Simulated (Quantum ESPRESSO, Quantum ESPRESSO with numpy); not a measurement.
Below: the hole mobility against temperature of MgS, space group F-43m.

Method: DFT PBEsol, scalar-relativistic, plane waves, GBRV ultrasoft pseudopotentials (Quantum ESPRESSO with numpy post-processing). Settings: ε∞ 4.21, ε static 6.777, LO energy 52.33 meV, effective (Hellwarth-Biaggio B), longitudinal modulus 85.4 GPa, potential reference deepest semicore band, electron DOS mass 0.25 m_e, one valley and band, electron conductivity mass 0.25 m_e, electron valleys or bands 1, electron deformation potential 1.83 eV (0.5 at least), hole DOS mass 2.91 m_e, one valley and band, hole conductivity mass 1.45 m_e, hole valleys or bands 3, hole deformation potential 6.07 eV (0.5 at least). The continuum model cannot tell whether a carrier traps itself on a few atoms, as holes do in many halides and oxides. Two models stand side by side: the polaron model dresses the carrier and counts polar modes alone, while the relaxation-time model keeps the bare mass and adds acoustic and impurity scattering, so their mobilities need not agree. Hellwarth's formula also reads low where kT is well under the phonon energy, by about 3kT/2ħω. Semilocal functionals usually give gaps that are too small, and light masses that are too light along with them.

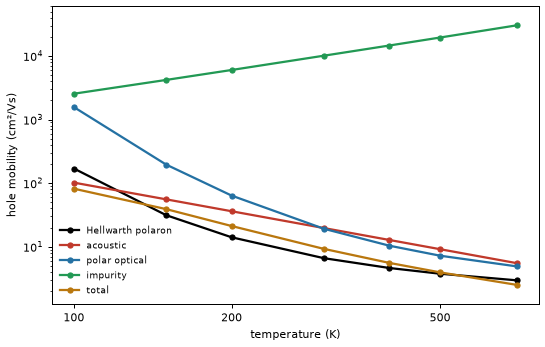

Hole mobility against temperature.

**Question.** What does this show?

More phonons scatter more, so the phonon-limited mobility falls as the temperature rises. The hole mobility is 6.62 cm²/Vs at 300 K (Hellwarth polaron); 19.7 cm²/Vs at 300 K (acoustic), going as T^-1.5 above 200 K; 19.2 cm²/Vs at 300 K (polar optical).

Wall times in the study that this comes from, which may hold more runs than are used here (PBEsol, MgS, 2 atoms, cutoff 45 Ry), on shared hosts:

| program | run | k-mesh | dense mesh | hardware | runs | wall time |
| --- | --- | --- | --- | --- | --- | --- |
| Quantum ESPRESSO's pw.x | SCF | 6×6×6 | – | 4 MPI ranks of Arm Neoverse V2 | 6 | 2.3 to 3.7 s each |
| Quantum ESPRESSO's pw.x | cell relaxation | 6×6×6 | – | 4 MPI ranks of Arm Neoverse V2 | 1 | 10 s |
| Quantum ESPRESSO's pw.x | states at fixed density | 20×20×20 | 20×20×20 | 4 MPI ranks of Arm Neoverse V2 | 1 | 18 s |
| Quantum ESPRESSO's pw.x | bands at fixed density | – | – | 4 MPI ranks of Arm Neoverse V2 | 8 | 1.3 to 15 s each |
| Quantum ESPRESSO's pw.x | relaxation of atoms | 6×6×6 | – | 4 MPI ranks of Arm Neoverse V2 | 2 | 11 to 15 s each |
| Quantum ESPRESSO's ph.x | phonons by linear response | 6×6×6 | – | 4 MPI ranks of Arm Neoverse V2 | 1 | 37 s |
| Quantum ESPRESSO's dynmat.x | zone-centre modes, IR and Raman | 6×6×6 | – | 1 thread of Arm Neoverse V2 | 2 | 0.46 to 0.47 s each |

Each time is that of one step. Some steps read the files of earlier runs, which need not all be listed here.

[Hosts, paths, dates, database ids (printed as entryN), source tags and the programs' standing remarks are cut or masked in the printed files.]

[This study's Quantum ESPRESSO runs used version 7.5.]
